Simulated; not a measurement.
**BGeH (singlet): inputs that go wrong at angle Ge1–B2–H3 = 84.1°**

2 inputs are run for BGeH (singlet) as typed; the log has to tell whether the result can be used and what must change.

Method: the settings change from run to run; program: unnamed code, Gaussian basis.

19 further runs of the same task are left out: 13 that didn't finish, 6 set aside as unsound or not needed.

## (1) The geometry

The geometry derives from a PBE0/def2-TZVP stationary point (not a proven minimum). One angle is set to the value named; bond lengths are kept. No spin-orbit coupling is included. The filled d shell of Ge may be among the frozen orbitals whatever the setting's name suggests; the logs give the count.

3 atoms, charge 0, spin multiplicity 1.

Atoms are counted from 1 here; the program's logs count them from 0.

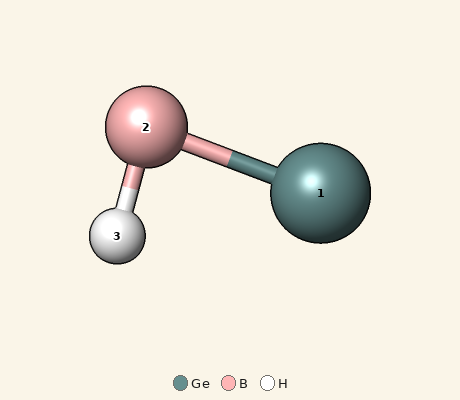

The geometry (germanium teal, boron pink, hydrogen white); atoms are numbered from 1 in the order of the file.

## (2) Input 1

File in.yaml:

```yaml
crystal:
  periodic: [false, false, false]
  atoms:
    - {symbol: Ge, position_ang: [0.193433, 0.000000, 0.193463]}
    - {symbol: B, position_ang: [-1.264073, 0.000000, -1.121186]}
    - {symbol: H, position_ang: [-0.382023, 0.000000, -1.916782]}
basis:
  gaussian: {orbitals: cc-pVDZ}
correlation: {active_space: {ras: {orbitals: [4, 0, 27], electrons: 5, max_holes: 2, max_particles: 2}, fixed_orbitals: true}}
```

On the command line:

```bash
$ dft run in.yaml --threads 1 --pin off --events-out ev --progress --plain --max-ram 2393MiB
```

The log of the run:

```text
Functional definition: HF
  name "HF"
  cite "Fock, Z. Phys. 61, 126 (1930) doi:10.1007/BF01340294"
  parent pbe
  exchange = exact_x
  correlation = 0
506 factors; integrals over basis functions are off by at most 7.4e-4 eV
mean field evaluation 1: about -57154.1327 eV, gradient 1.1e1 eV
mean field evaluation 2: about -57154.1562 eV, gradient 1.1e1 eV
mean field evaluation 4: about -57155.0066 eV, gradient 2.3e0 eV
mean field evaluation 8: about -57155.1030 eV, gradient 2.2e-1 eV
mean field evaluation 16: about -57155.1131 eV, gradient 1.2e0 eV
mean field evaluation 32: about -57155.0771 eV, gradient 1.8e-2 eV
mean field evaluation 64: about -57155.1210 eV, gradient 2.5e-1 eV
mean field -57155.12605339 eV, -2100.4121413262 hartree, gradient 2.0e-6 eV, S^2 0.000000; 9 other end points of the search recorded, 0 dependent functions left out
reference -57155.12605339 eV, -2100.4121413262 hartree; 19, 19 occupied and 27, 27 virtual orbitals, 506 factors
Error: 5 electrons in 31 orbitals form no window around the highest filled level of the reference
```

Wall time 2.5 s (1 thread of Intel Xeon Platinum 8259CL at 2.50GHz, shared host).

Diagnosis: The run stopped with an error. The electron count of the restricted space is wrong. To mend it, count the correlated electrons again.

## (3) Input 2

File in.yaml:

```yaml
crystal:
  periodic: [false, false, false]
  atoms:
    - {symbol: Ge, position_ang: [0.193433, 0.000000, 0.193463]}
    - {symbol: B, position_ang: [-1.264073, 0.000000, -1.121186]}
    - {symbol: H, position_ang: [-0.382023, 0.000000, -1.916782]}
basis:
  gaussian: {orbitals: def2-SVP, point_charges: [{charge: 1.00, position_ang: [5.107, 0.419, -0.724]}]}
correlation: {method: sc_nevpt2, electrons: all, active_space: {window: {electrons: 2, orbitals: 2}, places: [1, 2]}}
scf: {lower_state_search: full}
```

Same command.

The log of the run:

```text
Error: invalid value for `correlation.active_space`: name one of window, places and ras
```

Run time: 0.03 s. Hardware: 1 thread of Intel Xeon Platinum 8259CL at 2.50GHz, shared host.

**Diagnosis.** The run was refused. The active space is defined twice. Cure: keep one definition.

## (4) How the runs ended

```csv
input,level,ended,cause,time
1,CISD/cc-pVDZ,stopped by an error,the electron count of the restricted space is wrong,2.5 s
2,"NEVPT2(2,2)/def2-SVP",refused,the active space is defined twice,0.03 s
```

1 stopped by an error, 1 refused.
